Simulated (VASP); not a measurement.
Workfunction calculation of TiC (part 1 of 2)

System: TiC (slab, 4 atoms in the cell).
Method: Kohn-Sham DFT of a periodic cell, LDA, VASP PAW LDA potentials, recommended, no spin polarisation (VASP 6.6.1).

The structure derives from an entry of the Crystallography Open Database.

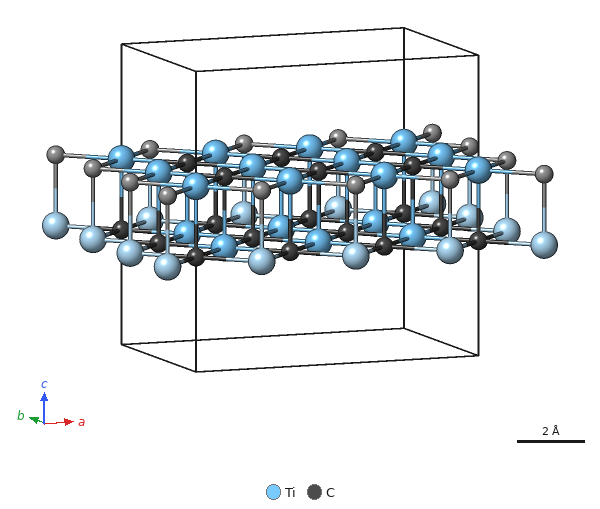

**Figure 1.** The structure (ball-and-stick view of the 3 × 2 repeat of the cell, with the vacuum cut short, seen slightly off an axis; neighbours outside the cell are drawn fainter). Near neighbours in the crystal (not all of them lie inside the picture): Ti has 5 C at 2.16 Å; C has 5 Ti at 2.16 Å.

**INCAR**
```
SYSTEM = TiC
PREC = Accurate
ENCUT = 300
EDIFF = 1E-7
ISMEAR = 1
SIGMA = 0.1
LREAL = .False.
LASPH = .True.
NELM = 100
ALGO = Fast
ISIF = 2
LWAVE = .False.
LCHARG = .True.
LDIPOL = .True.
IDIPOL = 3
DIPOL = 0.5 0.5 0.500
GGA = CA
LVHAR = .True.
LVACPOTAV = .True.
KPAR = 2
```

**KPOINTS**
```
regular mesh
0
Gamma
  4 4 1
  0 0 0
```

**POSCAR**
```
TiC
1.0
    3.0537113450      0.0000000000      0.0000000000
    0.0000000000      3.0537113450      0.0000000000
    0.0000000000      0.0000000000     12.1593000016
Ti C
2 2
Direct
    0.5000000000      0.5000000000      0.4112078820
    0.0000000000      0.0000000000      0.5887921180
    0.0000000000      0.0000000000      0.4112078820
    0.5000000000      0.5000000000      0.5887921180
```

Hardware: 2 threads of Intel Xeon @ 2.90GHz (Ice Lake), 64 GiB of memory available, shared host.

Launched with:
```bash
cat potpaw_LDA.64/Ti_sv/POTCAR potpaw_LDA.64/C/POTCAR > POTCAR
mpirun -np 2 vasp_std > vasp.out
```

**OSZICAR**
```
N       E                     dE             d eps       ncg     rms          rms(c)
DAV:   1     0.265656486503E+03    0.26566E+03   -0.13798E+04   280   0.112E+03
DAV:   2    -0.118957007541E+02   -0.27755E+03   -0.27005E+03   304   0.389E+02
DAV:   3    -0.477872303343E+02   -0.35892E+02   -0.35417E+02   428   0.126E+02
DAV:   4    -0.508816232904E+02   -0.30944E+01   -0.30140E+01   332   0.330E+01
DAV:   5    -0.511477382984E+02   -0.26612E+00   -0.26607E+00   352   0.692E+00    0.240E+01
RMM:   6    -0.400323318543E+02    0.11115E+02   -0.99980E+01   364   0.619E+01    0.950E+00
RMM:   7    -0.382696152721E+02    0.17627E+01   -0.91800E+00   290   0.277E+01    0.556E+00
RMM:   8    -0.383787804051E+02   -0.10917E+00   -0.42118E+00   394   0.909E+00    0.293E+00
RMM:   9    -0.383294085540E+02    0.49372E-01   -0.15061E+00   379   0.658E+00    0.127E+00
RMM:  10    -0.383191043700E+02    0.10304E-01   -0.35444E-01   372   0.402E+00    0.607E-01
RMM:  11    -0.383160586958E+02    0.30457E-02   -0.16454E-01   414   0.210E+00    0.496E-01
RMM:  12    -0.383134837794E+02    0.25749E-02   -0.60594E-02   422   0.138E+00    0.252E-01
RMM:  13    -0.383145459983E+02   -0.10622E-02   -0.30303E-02   409   0.108E+00    0.153E-01
RMM:  14    -0.383171359153E+02   -0.25899E-02   -0.14419E-02   398   0.780E-01    0.160E-01
RMM:  15    -0.383186246616E+02   -0.14887E-02   -0.78466E-03   438   0.484E-01    0.888E-02
RMM:  16    -0.383200822594E+02   -0.14576E-02   -0.44050E-03   412   0.365E-01    0.476E-02
RMM:  17    -0.383205718028E+02   -0.48954E-03   -0.20514E-03   432   0.281E-01    0.310E-02
RMM:  18    -0.383208497921E+02   -0.27799E-03   -0.12930E-03   431   0.218E-01    0.182E-02
RMM:  19    -0.383209515928E+02   -0.10180E-03   -0.89803E-04   425   0.172E-01    0.174E-02
RMM:  20    -0.383210069482E+02   -0.55355E-04   -0.57050E-04   415   0.138E-01    0.169E-02
RMM:  21    -0.383210422555E+02   -0.35307E-04   -0.42181E-04   401   0.117E-01    0.238E-02
RMM:  22    -0.383210766202E+02   -0.34365E-04   -0.28935E-04   407   0.106E-01    0.559E-03
RMM:  23    -0.383210980378E+02   -0.21418E-04   -0.22262E-04   404   0.817E-02    0.707E-03
RMM:  24    -0.383211132698E+02   -0.15232E-04   -0.15672E-04   374   0.683E-02    0.637E-03
RMM:  25    -0.383211239852E+02   -0.10715E-04   -0.11886E-04   352   0.577E-02    0.798E-03
RMM:  26    -0.383211327379E+02   -0.87527E-05   -0.88514E-05   349   0.501E-02    0.676E-03
RMM:  27    -0.383211396602E+02   -0.69223E-05   -0.67912E-05   347   0.431E-02    0.622E-03
RMM:  28    -0.383211450786E+02   -0.54185E-05   -0.49899E-05   340   0.377E-02    0.428E-03
RMM:  29    -0.383211488834E+02   -0.38047E-05   -0.38563E-05   316   0.319E-02    0.394E-03
RMM:  30    -0.383211516342E+02   -0.27508E-05   -0.28693E-05   287   0.270E-02    0.368E-03
RMM:  31    -0.383211538478E+02   -0.22136E-05   -0.22052E-05   310   0.240E-02    0.305E-03
RMM:  32    -0.383211555522E+02   -0.17044E-05   -0.16470E-05   290   0.209E-02    0.218E-03
RMM:  33    -0.383211568955E+02   -0.13434E-05   -0.12688E-05   310   0.187E-02    0.100E-03
RMM:  34    -0.383211577914E+02   -0.89587E-06   -0.94504E-06   281   0.157E-02    0.754E-04
RMM:  35    -0.383211584852E+02   -0.69383E-06   -0.73814E-06   273   0.138E-02    0.828E-04
RMM:  36    -0.383211590197E+02   -0.53443E-06   -0.55182E-06   251   0.118E-02    0.603E-04
RMM:  37    -0.383211594335E+02   -0.41379E-06   -0.43387E-06   241   0.106E-02    0.699E-04
RMM:  38    -0.383211597399E+02   -0.30640E-06   -0.33409E-06   248   0.955E-03    0.749E-04
RMM:  39    -0.383211599682E+02   -0.22833E-06   -0.26020E-06   234   0.856E-03    0.851E-04
RMM:  40    -0.383211601327E+02   -0.16447E-06   -0.19893E-06   222   0.781E-03    0.936E-04
RMM:  41    -0.383211602549E+02   -0.12228E-06   -0.16081E-06   236   0.720E-03    0.104E-03
RMM:  42    -0.383211603463E+02   -0.91404E-07   -0.13161E-06   233   0.667E-03    0.112E-03
RMM:  43    -0.383211604112E+02   -0.64863E-07   -0.99901E-07   237   0.615E-03
   1 F= -.38321160E+02 E0= -.38318452E+02  d E =-.812448E-02
```

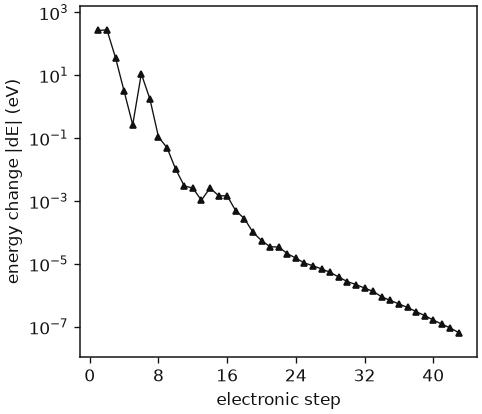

**Figure 2.** Convergence of the self-consistent field: energy change |dE| against the electronic step. It takes 43 electronic steps. The density is held fixed in the first few steps, and dE rises again when its update begins.

**Parts of OUTCAR**
```
SYSTEM = TiC
   PREC = Accurate
   ENCUT = 300
   EDIFF = 1E-7
   ISMEAR = 1
   LREAL = .False.
   LASPH = .True.
   NELM = 100
   ISIF = 2
   GGA = CA

 ion  position               nearest neighbor table
   1  0.500  0.500  0.411-   3 2.16   3 2.16   3 2.16   3 2.16   4 2.16
   2  0.000  0.000  0.589-   4 2.16   4 2.16   4 2.16   4 2.16   3 2.16
   3  0.000  0.000  0.411-   1 2.16   1 2.16   1 2.16   1 2.16   2 2.16
   4  0.500  0.500  0.589-   2 2.16   2 2.16   2 2.16   2 2.16   1 2.16

  LATTYP: Found a simple tetragonal cell.
 ALAT       =     3.0537113450
 C/A-ratio  =     3.9818105341

  Lattice vectors:

 A1 = (   3.0537113450,   0.0000000000,   0.0000000000)
 A2 = (   0.0000000000,   3.0537113450,   0.0000000000)
 A3 = (   0.0000000000,   0.0000000000,  12.1593000016)

Analysis of symmetry for initial positions (statically):
=====================================================================
 Subroutine PRICEL returns:
 Original cell was already a primitive cell.

 Routine SETGRP: Setting up the symmetry group for a
 simple tetragonal supercell.

 Subroutine GETGRP returns: Found 16 space group operations
 (whereof  8 operations were pure point group operations)
 out of a pool of 16 trial point group operations.

The static configuration has the point symmetry C_4v.
 The point group associated with its full space group is D_4h.

Analysis of symmetry for dynamics (positions and initial velocities):
=====================================================================
 Subroutine PRICEL returns:
 Original cell was already a primitive cell.

 Routine SETGRP: Setting up the symmetry group for a
 simple tetragonal supercell.

 Subroutine GETGRP returns: Found 16 space group operations
 (whereof  8 operations were pure point group operations)
 out of a pool of 16 trial point group operations.

The dynamic configuration has the point symmetry C_4v.
 The point group associated with its full space group is D_4h.

 Subroutine INISYM returns: Found 16 space group operations
 (whereof  8 operations are pure point group operations),
 and found     1 'primitive' translations

----------------------------------------------------------------------------------------

                                     Primitive cell

  volume of cell :     113.3873

  direct lattice vectors                    reciprocal lattice vectors
     3.053711345  0.000000000  0.000000000     0.327470375  0.000000000  0.000000000
     0.000000000  3.053711345  0.000000000     0.000000000  0.327470375  0.000000000
     0.000000000  0.000000000 12.159300002     0.000000000  0.000000000  0.082241576

  length of vectors
     3.053711345  3.053711345 12.159300002     0.327470375  0.327470375  0.082241576

  position of ions in fractional coordinates (direct lattice)
     0.500000000  0.500000000  0.411207882
     0.000000000  0.000000000  0.588792118
     0.000000000  0.000000000  0.411207882
     0.500000000  0.500000000  0.588792118

  ion indices of the primitive-cell ions
   primitive index   ion index
                 1           1
                 2           2
                 3           3
                 4           4

----------------------------------------------------------------------------------------

 KPOINTS: regular mesh

Automatic generation of k-mesh.
 Grid dimensions read from file:
 generate k-points for:    4    4    1

 Generating k-lattice:

  Cartesian coordinates                     Fractional coordinates (reciprocal lattice)
     0.081867594  0.000000000  0.000000000     0.250000000  0.000000000  0.000000000
     0.000000000  0.081867594  0.000000000     0.000000000  0.250000000  0.000000000
     0.000000000  0.000000000  0.082241576     0.000000000  0.000000000  1.000000000

  Length of vectors
     0.081867594  0.081867594  0.082241576

  Shift w.r.t. Gamma in fractional coordinates (k-lattice)
     0.000000000  0.000000000  0.000000000

 Subroutine IBZKPT returns following result:
 ===========================================

 Found      6 irreducible k-points:

 Following reciprocal coordinates:
            Coordinates               Weight
  0.000000  0.000000  0.000000      1.000000
  0.250000  0.000000  0.000000      4.000000
  0.500000  0.000000  0.000000      2.000000
  0.250000  0.250000  0.000000      4.000000
  0.500000  0.250000  0.000000      4.000000
  0.500000  0.500000  0.000000      1.000000
```

The VASP run behind this took 12 s (wall time) on 2 MPI ranks of Intel Xeon Platinum 8375C (Ice Lake). The machine was shared, so the time is rough.
